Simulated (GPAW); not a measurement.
## Energy-loss spectra of ZnS (Wurtzite-2H) at finite momentum

What would EELS show for ZnS (Wurtzite-2H) at finite q? The cell comes from an older database entry, whose edges can differ from later determinations, mostly by under a per cent.

Main program and level: GPAW 26.7.0; DFT, LDA, plane-wave PAW (GPAW data sets), scalar-relativistic, linear-response TDDFT with the ALDA kernel, finite momentum transfer.

The database entry behind the starting cell differs from later determinations by our own check (about 0.4 % short), so it need not match the best structure at ambient conditions.

## 1. Starting point

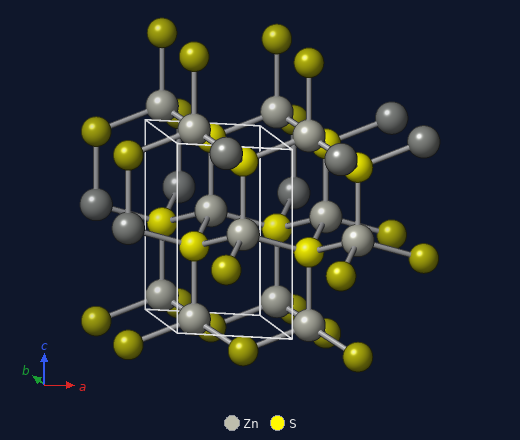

The cell as given, slightly off an axis (zinc light grey, sulfur yellow). 2×2×1 cells are drawn. Some periodic images of atoms are drawn too.

## 2. Ground state

The self-consistent density comes first; it also tells whether there is a gap, which decides the occupations and the need for a Drude term.

This step: DFT, LDA, plane-wave PAW (GPAW data sets), scalar-relativistic, ground state (GPAW 26.7.0).

File gs.py:

```python
from ase import Atoms
from ase.dft.bandgap import bandgap
from gpaw import GPAW, PW, FermiDirac

atoms = Atoms(['Zn', 'Zn', 'S', 'S'],
              cell=[[3.810999999987, 0.000000000000, 0.000000000000],
                    [-1.905499999994, 3.300422813811, 0.000000000000],
                    [0.000000000000, 0.000000000000, 6.234000000000]],
              scaled_positions=[[0.666666666667, 0.333333333333, 0.500000000000],
                                [0.333333333333, 0.666666666667, 0.000000000000],
                                [0.666666666667, 0.333333333333, 0.885000000000],
                                [0.333333333333, 0.666666666667, 0.385000000000]],
              pbc=[True, True, True])
atoms.calc = GPAW(mode=PW(400), xc='LDA', kpts={'size': (9, 9, 4), 'gamma': True},
                  occupations=FermiDirac(0.05), maxiter=150, txt='gs.txt')
print('energy (eV)', atoms.get_potential_energy())
print('Fermi level (eV)', atoms.calc.get_fermi_level())
print('valence electrons', atoms.calc.get_number_of_electrons())
print('gap (eV)', bandgap(atoms.calc, output=None)[0])
print('direct gap (eV)', bandgap(atoms.calc, direct=True, output=None)[0])
atoms.calc.write('gs.gpw')
```

Run with:

```console
OMP_NUM_THREADS=1 python gs.py
```

Numbers of over 12 decimals in the logs are rounded to 6 here.

The program printed:

```text
__  _  _
 | _ |_)|_||  |
 |__||  | ||/\| - 26.7.0

Versions:
  Python: 3.12.14
  ASE:    3.29.0
  Numpy:  2.5.5
  Scipy:  1.18.1
  Libxc:  7.0.0

Input parameters:
  mode=PW(ecut=400.0),
  kpts=MonkhorstPack(size=(9, 9, 4), gamma=True),
  maxiter=150,
  occupations=Occupations(name='fermi-dirac', width=0.05, fixmagmom=False),
  xc=XC(name='LDA')

Diagonalizing LCAO Hamiltonian
Converting LCAO to pw mode

            S

[...]
|         10 |        -2.396 |     2.000 |
|         11 |        -2.229 |     2.000 |
[...]
|         24 |        10.995 |     0.000 |
|         25 |        12.581 |     0.000 |

Gap: 1.990 eV
Transition (v -> c):
  (s=0, k=0, n=17, [0.00, 0.00, 0.00]) -> (s=0, k=0, n=18, [0.00, 0.00, 0.00])
No difference between direct/indirect transitions

--- standard output ---
energy (eV) -16.428506
Fermi level (eV) 4.518219
valence electrons 36.0
gap (eV) 1.990116
direct gap (eV) 1.990116
[key lines of the parts left out:]
Converged in 9 steps
Free energy:     -16.428506
dipole moment: (0.000000, 0.000000, -7.489048)  # |e|*Ang
```

Wall time 29 s (1 thread of Arm Neoverse V1, shared host); peak memory 0.17 GiB.

Numbers from this step:

- energy: -16.43 eV
- Fermi energy: 4.518 eV
- gap on the k-mesh: 1.990 eV
- direct gap on the mesh: 1.990 eV
- electrons: 36

There is a gap, 1.99 eV on this mesh (points off the mesh can give less).

## 3. Bands for the response

The response needs many more empty bands than the density does.

This step: DFT, LDA, plane-wave PAW (GPAW data sets), scalar-relativistic, bands at fixed density (GPAW 26.7.0).

File nscf.py:

```python
from ase.dft.bandgap import bandgap
from gpaw import GPAW, FermiDirac

calc = GPAW('gs.gpw').fixed_density(kpts={'size': (10, 10, 6), 'gamma': True}, nbands=62, convergence={'bands': 56},
                                    occupations=FermiDirac(0.001), txt='nscf.txt')
print('gap (eV)', bandgap(calc, output=None)[0])
print('direct gap (eV)', bandgap(calc, direct=True, output=None)[0])
print('top band over the Fermi level (eV)', min(calc.get_eigenvalues(kpt=k)[55] for k in range(len(calc.get_ibz_k_points()))) - calc.get_fermi_level())
calc.write('full.gpw', mode='all')
```

Run with:

```console
OMP_NUM_THREADS=1 python nscf.py
```

The program printed:

```text
Diagonalizing LCAO Hamiltonian
Converting LCAO to pw mode
convergence criteria:
- Maximum integral of absolute [eigenst]ate change: 4e-08 eV^2 / valence electron
maximum number of iterations: 150

SCF iterations
|iter     |      energy | eigst |  dens |
|iter:   1||             | +3.60 |       |
|iter:   2||             | +2.49 |       |
|iter:   3||             | +1.81 |       |
[...]
|iter:  14||             | -6.95 |       |
|iter:  15||             | -7.36 |       |
|iter:  16||             | -7.82c|       |
SCF steps: 16
  __  _  _
 | _ |_)|_||  |
 |__||  | ||/\| - 26.7.0

Versions:
  Python: 3.12.14
  ASE:    3.29.0
  Numpy:  2.5.5
  Scipy:  1.18.1
  Libxc:  7.0.0

Input parameters:
  mode=PW(ecut=400.0),
  convergence={'bands': 56},
  gpts=array([18, 18, 30]),
  kpts=MonkhorstPack(size=(10, 10, 6), gamma=True),
  maxiter=150,
  nbands=62,
  occupations=Occupations(name='fermi-dirac', width=0.001, fixmagmom=False),
  parallel={},
  xc=XC(name='LDA')

--- standard output ---
gap (eV) 1.990116
direct gap (eV) 1.990116
top band over the Fermi level (eV) 28.182360
```

Run time: 3.1 min. Hardware: 1 thread; peak memory 0.27 GiB.

## 4. Loss with ALDA

ALDA on top of RPA lets exchange and correlation respond too.

This step: DFT, LDA, plane-wave PAW (GPAW data sets), scalar-relativistic, linear-response TDDFT with the ALDA kernel, finite momentum transfer (GPAW 26.7.0).

File eels.py:

```python
import numpy as np
from gpaw.response.df import DielectricFunction

df = DielectricFunction('full.gpw', frequencies={'type': 'nonlinear', 'domega0': 0.03, 'omega2': 8},
                        ecut=30,
                        eta=0.15,
                        nbands=56,
                        txt='df.txt')
for i, q_c in enumerate([[0.2000000000, 0.0000000000, 0.0000000000], [0.5000000000, 0.0000000000, 0.0000000000]]):
    df.get_eels_spectrum(xc='ALDA', q_c=np.array(q_c), filename=f'eels_{i}.csv')
```

Run with:

```console
OMP_NUM_THREADS=1 python eels.py
```

The program printed:

```text
Using integrator: PointIntegrator
NonLinearFrequencyDescriptor(from 0.000 to 44.848 eV, 451 points)
Nonperiodic BCs:  [False False False]
Using integrator: PointIntegrator
NonLinearFrequencyDescriptor(from 0.000 to 44.848 eV, 451 points)
Nonperiodic BCs:  [False False False]

Calculating chi0 body with:
    Ground state adapter containing:
    Number of spins: 1
    Number of kpoints: 600
    Number of irreducible kpoints: 72
    Number of completely occupied states: 18
    Number of partially occupied states: 18

    Linear response parametrization:
    q_c: [0.2, 0.0, 0.0]
    Number of frequency points: 451
    Planewave cutoff: 30.0
    Number of bands: 56
    Number of planewaves: 29
    Broadening (eta): 0.15

Integrating chi0 body.

Symmetries of q_c:
    Direct symmetries (Uq -> q): 2
    Indirect symmetries (TUq -> q): 0
In total 2 allowed symmetries.

330 groups of equivalent kpoints. 45.000000% reduction.

Integral kind: spectral function
```

Elapsed: 76 s, on 1 thread; peak memory 0.42 GiB.

This step gave:

```
centre of weight of the strongest loss peak in the window : 19.61 eV
```

The momentum lies along (0.87, 0.50, 0.00); shown as far as the bands summed reach, 28 eV. Table of loss function −Im 1/ε(q,E) by energy loss; read off at these points:

| energy loss (eV) | q = 0.38 Å⁻¹ | q = 0.95 Å⁻¹ |
| --- | --- | --- |
| 0.0 | 0 | 0 |
| 2.0 | 0.00287 | 0.00202 |
| 4.0 | 0.0274 | 0.0128 |
| 6.0 | 0.102 | 0.0923 |
| 8.0 | 0.165 | 0.129 |
| 10.0 | 0.279 | 0.236 |
| 12.0 | 0.447 | 0.404 |
| 14.0 | 0.849 | 0.579 |
| 16.0 | 1.42 | 0.652 |
| 18.0 | 1.64 | 1.03 |
| 20.0 | 1.74 | 1.39 |
| 20.6 | 1.83 | 1.50 |
| 22.0 | 1.46 | 1.60 |
| 23.2 | 1.35 | 1.64 |
| 24.0 | 1.17 | 1.45 |
| 26.0 | 0.745 | 1.02 |
| 28.0 | 0.500 | 0.657 |

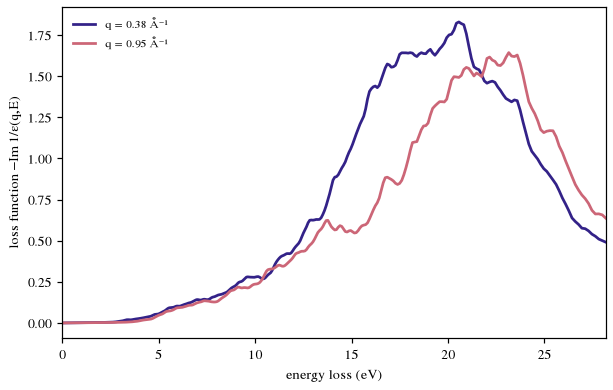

Loss function −Im 1/ε(q,E) against energy loss.

The loss function −Im 1/ε(q,E) (q = 0.38 Å⁻¹) has its highest peak at 20.6 eV.

## 5. Loss at finite momentum

The inverse dielectric function at finite momentum is what electrons and inelastic X-rays measure.

This step: DFT, LDA, plane-wave PAW (GPAW data sets), scalar-relativistic, RPA, finite momentum transfer (GPAW 26.7.0).

File eels.py:

```python
import numpy as np
from gpaw.response.df import DielectricFunction

df = DielectricFunction('full.gpw', frequencies={'type': 'nonlinear', 'domega0': 0.03, 'omega2': 8},
                        ecut=30,
                        eta=0.15,
                        nbands=56,
                        txt='df.txt')
for i, q_c in enumerate([[0.1000000000, 0.0000000000, 0.0000000000], [0.2000000000, 0.0000000000, 0.0000000000], [0.5000000000, 0.0000000000, 0.0000000000]]):
    df.get_eels_spectrum(xc='RPA', q_c=np.array(q_c), filename=f'eels_{i}.csv')
```

Run with:

```console
OMP_NUM_THREADS=1 python eels.py
```

The program printed:

```text
Using integrator: PointIntegrator
NonLinearFrequencyDescriptor(from 0.000 to 44.848 eV, 451 points)
Nonperiodic BCs:  [False False False]
Using integrator: PointIntegrator
NonLinearFrequencyDescriptor(from 0.000 to 44.848 eV, 451 points)
Nonperiodic BCs:  [False False False]

Calculating chi0 body with:
    Ground state adapter containing:
    Number of spins: 1
    Number of kpoints: 600
    Number of irreducible kpoints: 72
    Number of completely occupied states: 18
    Number of partially occupied states: 18

    Linear response parametrization:
    q_c: [0.1, 0.0, 0.0]
    Number of frequency points: 451
    Planewave cutoff: 30.0
    Number of bands: 56
    Number of planewaves: 29
    Broadening (eta): 0.15

Integrating chi0 body.

Symmetries of q_c:
    Direct symmetries (Uq -> q): 2
    Indirect symmetries (TUq -> q): 0
In total 2 allowed symmetries.

330 groups of equivalent kpoints. 45.000000% reduction.

Integral kind: spectral function
```

Run time: 1.9 min. Hardware: 1 thread; peak memory 0.25 GiB.

The momentum lies along (0.87, 0.50, 0.00); shown as far as the bands summed reach, 28 eV. Table of loss function −Im 1/ε(q,E) by energy loss; read off at these points:

| energy loss (eV) | q = 0.19 Å⁻¹ | q = 0.38 Å⁻¹ | q = 0.95 Å⁻¹ |
| --- | --- | --- | --- |
| 0.0 | 0 | 0 | 0 |
| 2.0 | 0.00412 | 0.00290 | 0.00181 |
| 4.0 | 0.0354 | 0.0283 | 0.0114 |
| 6.0 | 0.112 | 0.105 | 0.0817 |
| 8.0 | 0.197 | 0.173 | 0.113 |
| 10.0 | 0.309 | 0.291 | 0.206 |
| 12.0 | 0.457 | 0.456 | 0.359 |
| 14.0 | 0.907 | 0.865 | 0.539 |
| 16.0 | 1.76 | 1.47 | 0.584 |
| 17.0 | 1.82 | 1.55 | 0.786 |
| 18.0 | 1.62 | 1.54 | 0.881 |
| 20.0 | 1.54 | 1.55 | 1.20 |
| 20.6 | 1.56 | 1.58 | 1.28 |
| 22.0 | 1.22 | 1.25 | 1.33 |
| 23.6 | 1.13 | 1.15 | 1.47 |
| 24.0 | 1.03 | 1.08 | 1.42 |
| 26.0 | 0.719 | 0.795 | 1.16 |
| 28.0 | 0.555 | 0.588 | 0.790 |

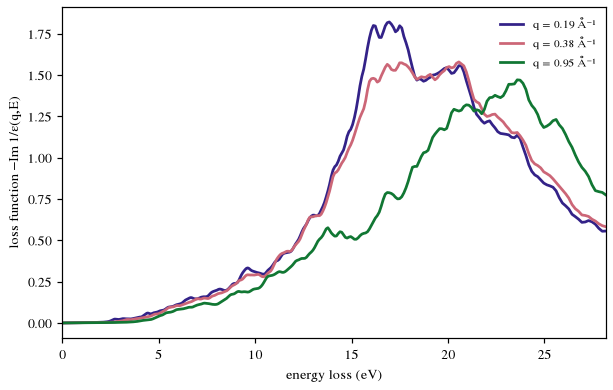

Loss function −Im 1/ε(q,E) against energy loss.

The loss function −Im 1/ε(q,E) (q = 0.19 Å⁻¹) has its highest peak at 17.0 eV.

## 6. What came out

```yaml
centre_of_weight_of_the_strongest_loss_peak_in_the_window: 19.6 eV
```

What this shows: At q = 0.38 Å⁻¹ the loss function has distinct maxima near 20.6 eV. Heights and fine structure depend on the k-mesh and the broadening typed. The window ends at 28 eV, and stronger loss can lie above it. Excitons are missing, and the LDA gap sets the onset of loss too low as a rule.

[Machine, clock and banner lines and Python warnings are left out of the logs.]

[Logs are printed without paths, hosts, clocks, repeated set-up lines and the standing remarks that a program may print on its own settings, such as how far it seeks lower states.]

[Hosts, paths, dates, database ids (printed as entryN), source tags and the programs' standing remarks are cut or masked in the printed files.]
